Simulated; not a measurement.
**MnSb: candidate structures**

2 trial structures of MnSb are relaxed, then compared.

Program: an electronic-structure code. Level of theory: DFT r2SCAN, scalar-relativistic, plane waves, PAW. These are calculated values, not measurements.

## Step 1: The structure to begin with

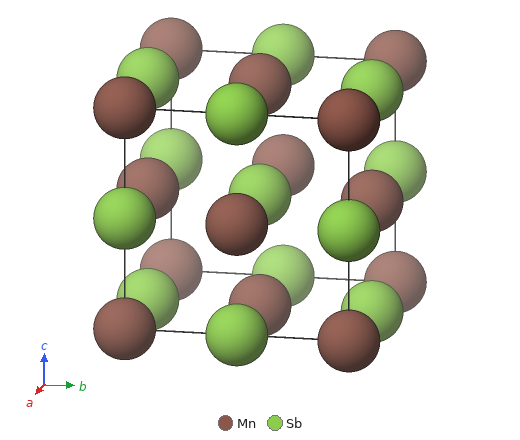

Start, viewed slightly off an axis; manganese brown, antimony green. Atoms on the faces are drawn again on the opposite ones. The cell drawn here is the conventional one.

Structure file:

```cif
data_structure
_symmetry_space_group_name_H-M 'Fm-3m'
_symmetry_Int_Tables_number 225
_cell_length_a 5.5900
_cell_length_b 5.5900
_cell_length_c 5.5900
_cell_angle_alpha 90.000
_cell_angle_beta 90.000
_cell_angle_gamma 90.000
_cell_volume 174.68
loop_
_atom_site_label
_atom_site_type_symbol
_atom_site_symmetry_multiplicity
_atom_site_Wyckoff_symbol
_atom_site_fract_x
_atom_site_fract_y
_atom_site_fract_z
_atom_site_occupancy
Mn1 Mn 4 a 0.00000 0.00000 0.00000 1
Sb1 Sb 4 b 0.50000 0.00000 0.00000 1
```

This is candidate A: structure listed in a database for this formula (Fm-3m, No. 225).

## Step 2: Quick check of gap, pressure and forces (candidate A)

File input.yaml:

```yaml
crystal:
  lattice:
    - [0.0, 2.795016, 2.795016]
    - [2.795016, 0.0, 2.795016]
    - [2.795016, 2.795016, 0.0]
  atoms:
    - { symbol: Mn, position: [0.0, 0.0, 0.0], spin: 4.0 }
    - { symbol: Sb, position: [0.5, 0.5, 0.5] }
basis:
  ecutwfc: 500
kpoints:
  mp_grid: { grid: [6, 6, 6] }
hamiltonian:
  xc: r2scan
scf:
  occupations: { method: gaussian, width: 0.1 }
  lower_state_search: "off"
output:
  forces: true
  stress: true
  eigenvalues: true
  populations: true
magnetization:
  spin_polarized: true
```

Run with:

```
> dft run input.yaml --threads 1 --pin off --max-ram 2560MiB --backend cpu --events-out ev --progress --plain --runs-dir out
```

Output, shortened:

```text
[...]
this state was not tested for a lower state beside it, because the mixer in use, unlike msr1, does not test its closes by its own steps (another_mixer; see scf.mixing.algorithm and scf.lower_state_search)
SCF converged after 12 iterations
Magnetization: 3.9455 μB (16.9728 up, 13.0272 down)
Absolute magnetization: 4.5588 μB (∫|ρ↑−ρ↓|, with the PAW one-centre terms)
Spin contamination: 0.2743 ħ² per cell (⟨S²⟩ above its minimum at these occupations)
Per-site moments (μB) at R_I (Å): [(4.074078541436933, 1.1529441), (-0.1821331948515652, 1.1529441)]
Free energy (F): -10403.429518 eV
[...]
E sigma→0 (E₀):  -10403.428052 eV
Entropy (-TS):   -0.002932 eV (-1.466 meV/atom)
Fermi energy:    12.147894 eV
[...]
--- Forces (eV/Å), atoms counted from 1 ---
  atom   1  Mn    -0.00000000     0.00000000     0.00000000
  atom   2  Sb     0.00000000    -0.00000000     0.00000000
[...]
--- Stress (GPa, compression-positive) ---
        1.012529       0.000000       0.000000
        0.000000       1.012529      -0.000000
        0.000000      -0.000000       1.012529
  P = ⅓ Tr σ = 1.0125 GPa (10.125 kbar)
--- Band table (eV; the first three rows and the last of 32) ---
[... band rows left out ...]
[...]
--- Löwdin populations: 2 sites ---
  site symbol       q [e]    m [muB]
     0     Mn     14.1396     4.2713
     1     Sb     15.7220    -0.3522
  spilling = 0.004616 (of n_electrons = 30.000000)
```

Run time: 7.1 s. Hardware: 1 thread of Intel Xeon 6975P-C (Granite Rapids), shared host; peak memory 0.46 GiB.

Site by site:

| atom | moment in the atom's sphere (μB) | Löwdin electrons |
| --- | --- | --- |
| Mn1 | 4.07 | 14.14 |
| Sb2 | -0.18 | 15.72 |

The probe gives pressure 1.0 GPa, largest force 0.00 eV/Å, gap on this mesh none (metal). The gap decides the next run's mesh: 18×18×18 points.

## Step 3: The relaxation (candidate A)

File input.yaml:

```yaml
crystal:
  lattice:
    - [0.0, 2.795016, 2.795016]
    - [2.795016, 0.0, 2.795016]
    - [2.795016, 2.795016, 0.0]
  atoms:
    - { symbol: Mn, position: [0.0, 0.0, 0.0], spin: 4.48 }
    - { symbol: Sb, position: [0.5, 0.5, 0.5], spin: -0.2 }
basis:
  ecutwfc: 500
kpoints:
  mp_grid: { grid: [18, 18, 18] }
hamiltonian:
  xc: r2scan
scf:
  occupations: { method: gaussian, width: 0.1 }
output:
  forces: true
  stress: true
  eigenvalues: true
  populations: true
  write_density: true
  write_potential: true
  elf: true
  volumetric_format: npy
magnetization:
  spin_polarized: true
relax:
  adjacent_minimum: "off"
  f_tol: 0.01
  max_steps: 80
  cell: { stress_tol: 0.05 }
```

Run with:

```
> dft run input.yaml --threads 1 --pin off --max-ram 2560MiB --backend cpu --events-out ev --progress --plain --runs-dir out
```

Output:

```text
Warning: RAYON_NUM_THREADS=1 ignored (pool sized by the plan → 1); use --threads N
Engine: dft, x86_64-unknown-linux-gnu
Pseudopotentials: kind: paw
Pseudopotential: Mn, paw, valence charge 15, recommended cutoff 500 eV (meta_gga), Mn.paw
Pseudopotential: Sb, paw, valence charge 15, recommended cutoff 500 eV (meta_gga), Sb.paw
Functional definition: r2SCAN
  parameter k0 = 0.174
  parameter k1 = 0.065
  parameter a1 = 4.9479
  exchange = r2scan_x(k0 = k0, k1 = k1, a1 = a1)
  correlation = r2scan_c
Crystal: 2 atoms, lattice volume = 43.670 Å³
Basis set: ecut = 500 eV, 1067 PW (Γ), exchange–correlation on 120×120×120 points (64 copies of the dense FFT grid, shifted against one another)
Bands: 22, of which v1, the nominal top of the filled ones, is band 15 counted from 1 (14 counted from 0)
Symmetry: 48 space group operations
Space group: Fm-3m (ITA 225), of the structure as read, at distance tolerance 3.5e-5 Å
Magnetic group: BNS 225.116 (UNI 1618), of the structure as read, at distance tolerance 3.5e-5 Å
k-points: 195 of 5832
Non-local potential: Mn, projectors of the file, l = 0: 3, l = 1: 2, l = 2: 3, l = 3: 1
Non-local potential: Sb, projectors of the file, l = 0: 2, l = 1: 2, l = 2: 2, l = 3: 2
PAW form: soft (Blöchl's): semilocal exchange-correlation on the pseudo side does not see the compensation charge
PAW frozen core: Mn, regenerated for the run's functional (the file was generated under x = pbe(κ = 0.804, μ = 0.2195149727645171), c = pbe(β = 0.06672455060314922))
PAW frozen core: Sb, regenerated for the run's functional (the file was generated under x = pbe(κ = 0.804, μ = 0.2195149727645171), c = pbe(β = 0.06672455060314922))
PAW one-centre angular grid: Mn, 590 points (default); XC on 160 Gauss nodes
PAW one-centre angular grid: Sb, 590 points (default); XC on 160 Gauss nodes
Initial density: superposition of atomic densities (chi_scale 0.1, normalization cell)
Starting moments: Σ|m| = 4.68 μB on 2 of 2 sites
Initial wavefunctions: pseudopotential atomic-orbital guess
Functional: x = r2scan, c = r2scan; τ floored in thin density (d = 2e-4 eV/Å³)
iter 1 solved again at ethr=3.78e-4 eV; its pass at ethr=3.10e-3 eV (dr2=1.13e-1 eV) is discarded
SCF iter   1: F=—  HF=-10402.538662 eV  |F-HF|=—  |Δ(HF+E_count)|=         —  Δρ=1.36e-2 (↑1.36e-2 ↓1.28e-2)  dr2=1.31e-1  dr2_τ=3.45e-3  dr2_m=1.76e-2  M=4.094 μB ∫|m|=4.543 μB  β_m=1.00  ethr=3.78e-4  ⟨swp⟩=2.9  Hψ=53269  notcnv=0
Mixer restart at iter 1: flushing history
eigensolver tolerance schedule calibrated: the retry pair's looser diagonalisation under-reported the residual by θ = 0.13 (0.15/decade); ethr = c·dr2/N_el runs at the constant in force after the calibration composes with the one it found (an armed cap, an earlier calibration), c = 4.7e-2
preconditioner: auto → Kerker (q_TF=auto, 2.563 Å⁻¹)  [metal: Δε(μ)=0.012 eV  Ē_g=9.547 eV  σ=0.100 eV  W_gap=0.07  n_scr=14 (ndim 8)  ℏωp=19.5 eV  f_vac=0.000  D(μ)=0.64/eV (n_scr^D=0)]
spin=Collinear: Kerker preconditioning applied to the charge; magnetization (m = ρ↑ − ρ↓) channel mixes plain (no charge-response kernel on spin).
SCF iter   2: F=—  HF=-10402.911938 eV  |F-HF|=—  |Δ(HF+E_count)|=         —  Δρ=1.07e-2 (↑6.50e-3 ↓1.07e-2)  dr2=6.67e-2  dr2_τ=1.43e-3  dr2_m=3.93e-3  M=4.017 μB ∫|m|=4.590 μB  β_m=1.00  ethr=2.04e-4  ⟨swp⟩=3.1  Hψ=20520  notcnv=0  defer=61
Mixer restart at iter 2: flushing history
SCF iter   3: F=—  HF=-10403.140906 eV  |F-HF|=—  |Δ(HF+E_count)|=   2.29e-1  Δρ=6.90e-3 (↑6.21e-3 ↓6.90e-3)  dr2=4.38e-2  dr2_τ=5.59e-4  dr2_m=1.17e-4  M=4.018 μB ∫|m|=4.603 μB  β_m=1.00  ethr=1.04e-4  ⟨swp⟩=2.3  Hψ=15925  notcnv=0  defer=491  κ⁻¹=1.0e0(r=1)
SCF iter   4: F=—  HF=-10403.401232 eV  |F-HF|=—  |Δ(HF+E_count)|=   2.60e-1  Δρ=3.19e-3 (↑3.19e-3 ↓3.18e-3)  dr2=1.35e-2  dr2_τ=9.76e-5  dr2_m=1.54e-4  M=4.024 μB ∫|m|=4.593 μB  β_m=1.00  ethr=6.82e-5  ⟨swp⟩=2.4  Hψ=15937  notcnv=0  defer=556  κ⁻¹=1.2e-1(r=2)
SCF iter   5: F=—  HF=-10403.425628 eV  |F-HF|=—  |Δ(HF+E_count)|=   2.44e-2  Δρ=1.68e-3 (↑1.68e-3 ↓1.41e-3)  dr2=4.70e-3  dr2_τ=2.39e-5  dr2_m=3.79e-5  M=4.029 μB ∫|m|=4.566 μB  β_m=1.00  ethr=2.10e-5  ⟨swp⟩=2.0  Hψ=15550  notcnv=0  defer=573  κ⁻¹=2.0e-2(r=3)
SCF iter   6: F=—  HF=-10403.430113 eV  |F-HF|=—  |Δ(HF+E_count)|=   4.48e-3  Δρ=1.04e-3 (↑5.78e-4 ↓1.04e-3)  dr2=9.91e-4  dr2_τ=6.33e-6  dr2_m=9.81e-5  M=4.030 μB ∫|m|=4.550 μB  β_m=1.00  ethr=7.32e-6  ⟨swp⟩=2.7  Hψ=16587  notcnv=0  defer=572  κ⁻¹=2.5e-3(r=4)
SCF iter   7: F=—  HF=-10403.430902 eV  |F-HF|=—  |Δ(HF+E_count)|=   7.89e-4  Δρ=5.12e-4 (↑4.62e-4 ↓5.12e-4)  dr2=4.29e-4  dr2_τ=1.82e-6  dr2_m=8.04e-6  M=4.030 μB ∫|m|=4.567 μB  β_m=1.00  ethr=1.54e-6  ⟨swp⟩=2.0  Hψ=15352  notcnv=0  defer=573  κ⁻¹=3.9e-4(r=5)
SCF iter   8: F=—  HF=-10403.430045 eV  |F-HF|=—  |Δ(HF+E_count)|=   8.56e-4  Δρ=4.41e-4 (↑4.39e-4 ↓4.41e-4)  dr2=2.23e-4  dr2_τ=1.27e-6  dr2_m=1.07e-5  M=4.030 μB ∫|m|=4.571 μB  β_m=1.00  ethr=6.68e-7  ⟨swp⟩=2.0  Hψ=11714  notcnv=0  defer=573  κ⁻¹=3.6e-4(r=6)
SCF iter   9: F=—  HF=-10403.431261 eV  |F-HF|=—  |Δ(HF+E_count)|=   1.22e-3  Δρ=2.11e-4 (↑1.86e-4 ↓2.11e-4)  dr2=2.09e-5  dr2_τ=8.61e-7  dr2_m=2.62e-6  M=4.030 μB ∫|m|=4.570 μB  β_m=1.00  ethr=3.47e-7  ⟨swp⟩=2.5  Hψ=14524  notcnv=0  defer=573  κ⁻¹=3.1e-4(r=7)
SCF iter  10: F=—  HF=-10403.431363 eV  |F-HF|=—  |Δ(HF+E_count)|=   1.02e-4  Δρ=1.32e-4 (↑1.32e-4 ↓1.11e-4)  dr2=1.25e-5  dr2_τ=2.54e-7  dr2_m=2.68e-7  M=4.030 μB ∫|m|=4.566 μB  β_m=1.00  ethr=3.25e-8  ⟨swp⟩=2.0  Hψ=14431  notcnv=0  defer=573  κ⁻¹=6.6e-5(r=8)
SCF iter  11: F=—  HF=-10403.431384 eV  |F-HF|=—  |Δ(HF+E_count)|=   2.12e-5  Δρ=4.81e-5 (↑4.81e-5 ↓4.05e-5)  dr2=1.96e-6  dr2_τ=1.80e-8  dr2_m=4.27e-8  M=4.030 μB ∫|m|=4.566 μB  β_m=1.00  ethr=1.94e-8  ⟨swp⟩=2.0  Hψ=14417  notcnv=0  defer=573  κ⁻¹=1.8e-5(r=8)
SCF iter  12: F=—  HF=-10403.431391 eV  |F-HF|=—  |Δ(HF+E_count)|=   6.22e-6  Δρ=2.48e-5 (↑1.80e-5 ↓2.48e-5)  dr2=5.93e-7  dr2_τ=5.82e-9  dr2_m=2.13e-8  M=4.030 μB ∫|m|=4.566 μB  β_m=1.00  ethr=3.05e-9  ⟨swp⟩=2.0  Hψ=14009  notcnv=0  defer=573  κ⁻¹=5.0e-6(r=8)
SCF iter  13: F=—  HF=-10403.431393 eV  |F-HF|=—  |Δ(HF+E_count)|=   1.93e-6  Δρ=1.48e-5 (↑1.48e-5 ↓1.38e-5)  dr2=1.79e-7  dr2_τ=3.51e-9  dr2_m=2.81e-8  M=4.030 μB ∫|m|=4.565 μB  β_m=1.00  ethr=9.24e-10  ⟨swp⟩=2.0  Hψ=14422  notcnv=0  defer=573  κ⁻¹=1.1e-5(r=8)
SCF iter  14: F=—  HF=-10403.431393 eV  |F-HF|=—  |Δ(HF+E_count)|=   7.64e-8  Δρ=1.31e-5 (↑1.31e-5 ↓1.16e-5)  dr2=2.04e-7  dr2_τ=1.45e-9  dr2_m=1.30e-9  M=4.030 μB ∫|m|=4.565 μB  β_m=1.00  ethr=2.79e-10  ⟨swp⟩=2.6  Hψ=15143  notcnv=0  defer=573  κ⁻¹=6.9e-6(r=8)
SCF iter  15: F=—  HF=-10403.431393 eV  |F-HF|=—  |Δ(HF+E_count)|=   2.84e-7  Δρ=3.77e-6 (↑3.77e-6 ↓3.26e-6)  dr2=1.17e-8  dr2_τ=1.19e-10  dr2_m=1.26e-10  M=4.030 μB ∫|m|=4.565 μB  β_m=1.00  ethr=2.79e-10  ⟨swp⟩=2.0  Hψ=12965  notcnv=0  defer=573  κ⁻¹=1.8e-5(r=8)
SCF iter  16: F=-10403.431393 eV  HF=-10403.431393 eV  |F-HF|=9.15e-9  |Δ(HF+E_count)|=   1.96e-8  Δρ=3.18e-6 (↑1.44e-6 ↓3.18e-6)  dr2=7.71e-9  dr2_τ=4.28e-11  dr2_m=6.74e-10  M=4.030 μB ∫|m|=4.565 μB  ethr=1.82e-11  ⟨swp⟩=8.8  Hψ=52644  notcnv=0
the search or the solves at the SCF's close seem to have found levels that the self-consistency loop had missed (the run counts 1). By its estimate they hold under 1e-12 electrons; where the run keeps them, the occupations were computed again with them
SCF 1 converged in 16 iterations: F = -10403.431393 eV  dr2 = 7.71e-9
relax step   1: F+E_penalty+E_count = -10403.43139289 eV  Δ(F+E_penalty+E_count) = +0.000e0 eV  max|allowed force component| = 2.399e-29 eV/Å  Δτ_max = 0.0000 Å  P = +1.722 GPa  Ω = 43.670 Å³  (16 SCF iters, dr2 threshold 1.00e-7 eV, accepted)
[... 18 lines left out ...]
relax step   2: F+E_penalty+E_count = -10403.43391626 eV  Δ(F+E_penalty+E_count) = -2.523e-3 eV  max|allowed force component| = 1.167e-29 eV/Å  Δτ_max = 0.0000 Å  P = -1.096 GPa  Ω = 45.573 Å³  energy of the carried Pulay correction = -6.509e-4 eV  (10 SCF iters, dr2 threshold 2.00e-7 eV, accepted)
[... 13 lines left out ...]
relax step   3: F+E_penalty+E_count = -10403.43689295 eV  Δ(F+E_penalty+E_count) = -2.977e-3 eV  max|allowed force component| = 1.157e-29 eV/Å  Δτ_max = 0.0000 Å  P = -0.037 GPa  Ω = 44.813 Å³  energy of the carried Pulay correction = -3.944e-4 eV  (9 SCF iters, dr2 threshold 2.00e-7 eV, accepted)
[... 15 lines left out ...]
relax step   4: F+E_penalty+E_count = -10403.43731737 eV  Δ(F+E_penalty+E_count) = -4.244e-4 eV  max|allowed force component| = 1.361e-29 eV/Å  Δτ_max = 0.0000 Å  P = -0.029 GPa  Ω = 44.813 Å³  stress off target by 2.87e-2 GPa  SCF on the basis re-selected at this cell (its energy is not comparable with the rows above)  (11 SCF iters)
basis re-selected at this cell: Δ(F+E_penalty+E_count) = -4.244e-4 eV, ΔP = +0.008 GPa vs the last step (what re-selecting the basis moved, of the pressure what is left beyond the Pulay correction that the steps carried, after the strain that the cell walked since its last selection, with what the two solves' SCF thresholds leave and, on support functions, any second-order correction that the steps lacked; it is no measure of the basis error at this ecutwfc). This SCF's stress stands 2.87e-2 GPa from its target on what of the cell is left free (relax.cell.stress_tol is 5.00e-2 GPa) and its largest allowed force component is 1.36e-29 eV/Å (relax.f_tol is 1.00e-2 eV/Å): within both
SCF converged after 11 iterations
Stability not checked: this state was not tested for a lower state beside it, because the mixer in use, unlike msr1, does not test its closes by its own steps (another_mixer; see scf.mixing.algorithm and scf.lower_state_search)
Magnetization: 4.0418 μB (17.0209 up, 12.9791 down)
Absolute magnetization: 4.6239 μB (∫|ρ↑−ρ↓|, with the PAW one-centre terms)
Spin contamination: 0.2703 ħ² per cell (⟨S²⟩ above its minimum at these occupations)
Per-site moments (μB) at R_I (Å): [(4.149312462095987, 1.1629175123213384), (-0.1783792193575457, 1.1629175123213384)]
Free energy (F): -10403.437317 eV
Harris-Foulkes:  -10403.437317 eV  (|F-HF|=3.64e-12)
Internal energy: -10403.434123 eV  (E = F + TS)
E sigma→0 (E₀):  -10403.435720 eV
Entropy (-TS):   -0.003194 eV (-1.597 meV/atom)
Fermi energy:    11.496147 eV
--- Per-component energies (eV) ---
  E_band       = -466.690365
  E_kinetic    = 506.870674
  E_local      = -3709.461304  (includes V_loc(G=0)·N_el)
  E_nonlocal   = 616.088369
  E_hartree    = 1598.083636
  E_xc         = -234.895774
  E_vxc        = -260.849187  (∫ρ·V_xc dr)
  E_paw        = -5919.617267  (= ΣΔE_a)
  E_vpaw       = -833.219730  (= ΣTr[D̂ρ^β])
  E_aug_tail   = -0.000005  (compensation charges beyond the density's cutoff)
  E_vtau       = 17.713625  (kinetic-family band-sum trace: ∫τ·v_τ [+ j·A + Jᵃ·Aᵃ] dr)
  E_ewald      = -3260.725445
  E_core_change = 0.222994  (= ΣΔE_core)
  E_smearing   = -0.003194  (= −TS)
  E_closure    = 0.000000  (closes the sum)
  Σ components = -10403.437317   (vs F -10403.437317, Δ=0.00e0)
--- Forces (eV/Å), atoms counted from 1 ---
  atom   1  Mn    -0.00000000     0.00000000    -0.00000000
  atom   2  Sb     0.00000000    -0.00000000    -0.00000000
  max |Σ_I F_I| component: 2.33e-29 eV/Å
--- Stress (GPa, compression-positive) ---
       -0.028689       0.000000       0.000000
        0.000000      -0.028689       0.000000
        0.000000       0.000000      -0.028689
  P = ⅓ Tr σ = -0.0287 GPa (-0.287 kbar)
--- Band table (eV; the first three rows and the last of 390) ---
  k-point 0 ↑: bands = ["-74.0022", "-41.4824", "-41.4824", "-41.4824", "-17.8788", "-17.8788", "-17.8467", "-17.8467", "-17.8467", "-0.2154", "7.6362", "7.6362", "7.6362", "7.9280", "7.9280", "12.8455", "12.8455", "12.8455", "16.6073", "19.9102", "19.9102", "19.9102"]
  k-point 1 ↑: bands = ["-74.0022", "-41.4825", "-41.4824", "-41.4824", "-17.8787", "-17.8787", "-17.8466", "-17.8464", "-17.8464", "-0.1733", "7.6226", "7.6393", "7.6393", "7.9074", "7.9074", "12.4938", "12.8755", "12.8755", "16.8823", "19.3943", "19.9311", "19.9311"]
  k-point 2 ↑: bands = ["-74.0022", "-41.4827", "-41.4824", "-41.4824", "-17.8783", "-17.8783", "-17.8462", "-17.8456", "-17.8456", "-0.0479", "7.5777", "7.6409", "7.6409", "7.8570", "7.8570", "11.6917", "12.9619", "12.9619", "17.3200", "19.0980", "19.7854", "19.7854"]
  k-point 194 ↓: bands = ["-68.3343", "-35.8359", "-35.8355", "-35.8350", "-17.9045", "-17.8946", "-17.8705", "-17.8661", "-17.8557", "2.2544", "7.5539", "7.9913", "8.5160", "12.7351", "13.1406", "13.3827", "13.4033", "13.6262", "18.1268", "19.8588", "19.8599", "20.8904"]
--- Relaxed structure (3 steps of the walk, 3 accepted, 1 SCFs on fresh bases) ---
  F+E_penalty+E_count = -10403.43731737 eV   max|allowed force component| = 1.361e-29 eV/Å   (the final SCF, on the basis selected at the relaxed cell)
  cell:  # Å, volume = 44.8131 Å³
    - [1.1145522990805044e-34, 2.8191939692638504, 2.8191939692638504]
    - [2.8191939692638504, 3.1846075205597454e-35, 2.8191939692638504]
    - [2.8191939692638504, 2.8191939692638504, -3.7897432825815014e-34]
  atoms:
    - { symbol: Mn, position: [-2.6916353411284475e-37, -4.4860589047286115e-38, 1.2112359035733267e-36] }
    - { symbol: Sb, position: [0.5, 0.5, 0.5] }
--- Löwdin populations: 2 sites ---
  site symbol       q [e]    m [muB]
     0     Mn     14.1103     4.3468
     1     Sb     15.7559    -0.3391
  spilling = 0.004459 (of n_electrons = 30.000000)
```

It took 3.1 min on 1 thread of Intel Xeon 6975P-C (Granite Rapids), shared host; peak memory 0.81 GiB.

Step by step:

| step | E - E(step 1) (eV/cell) | largest force component (eV/Å) | pressure (GPa) | volume (Å³) |
| --- | --- | --- | --- | --- |
| 1 | 0.0000 | 0.0000 | 1.72 | 43.67 |
| 2 | -0.0025 | 0.0000 | -1.10 | 45.57 |
| 3 | -0.0055 | 0.0000 | -0.04 | 44.81 |
| 4 | -0.0059 | 0.0000 | -0.03 | 44.81 |

Step 1 is the start. Step 4 repeats the geometry before it on a plane-wave basis chosen anew for that cell, so its energy need not be comparable with the rows above.

Lengths and angles in the start's conventional setting:

|  | before | after | change |
| --- | --- | --- | --- |
| a (Å) | 5.590 | 5.638 | +0.9 % |
| b (Å) | 5.590 | 5.638 | +0.9 % |
| c (Å) | 5.590 | 5.638 | +0.9 % |
| volume (Å³/atom) | 21.83 | 22.41 | +2.6 % |
| shortest distance (Å) | 2.795 | 2.819 | +0.9 % |
| space group (0.01 Å) | Fm-3m | Fm-3m | same |

The run keeps the 48 symmetry operations of the start, so it could not have lowered the symmetry.

Per atom:

| atom | moment in the atom's sphere (μB) | Löwdin electrons |
| --- | --- | --- |
| Mn1 | 4.15 | 14.11 |
| Sb2 | -0.18 | 15.76 |

Axes a, b and c in the maps are those of this run's conventional cell (a, b, c = 5.638, 5.638, 5.638 Å).

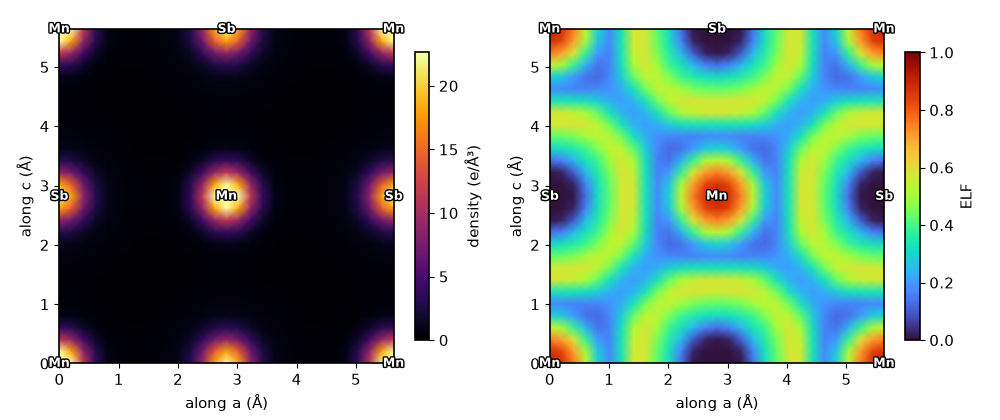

Density (left) and ELF (right) in a lattice plane of the grid's cell (edges 5.64 and 5.64 Å, at 0.000 of the third edge), which holds Mn and Sb. Only atoms in the plane are labelled; the density scale stops at 22.63 e/Å³. Both are smooth fields of the valence electrons: close to the nuclei they are not physical.

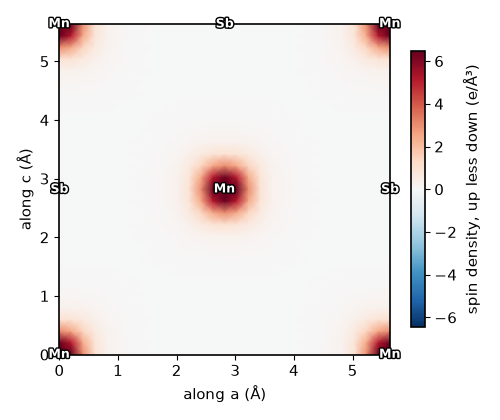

Spin density in a lattice plane of the grid's cell (edges 5.64 and 5.64 Å, at 0.000 of the third edge), which holds Mn and Sb.

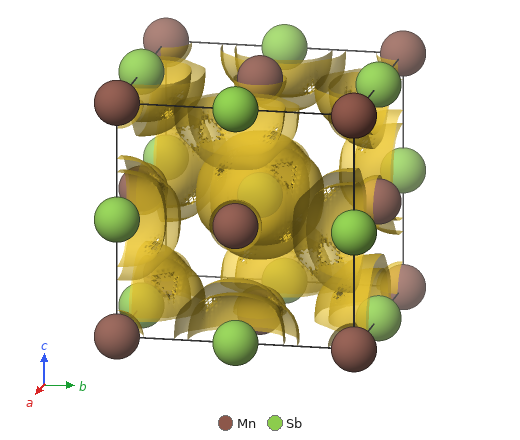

Surface of ELF = 0.52, drawn in one cell.

Outside the cores ELF peaks at 0.58 on the Sb–Mn line, 1.3 Å from Sb.

(Part 1 of 4 ends here.)
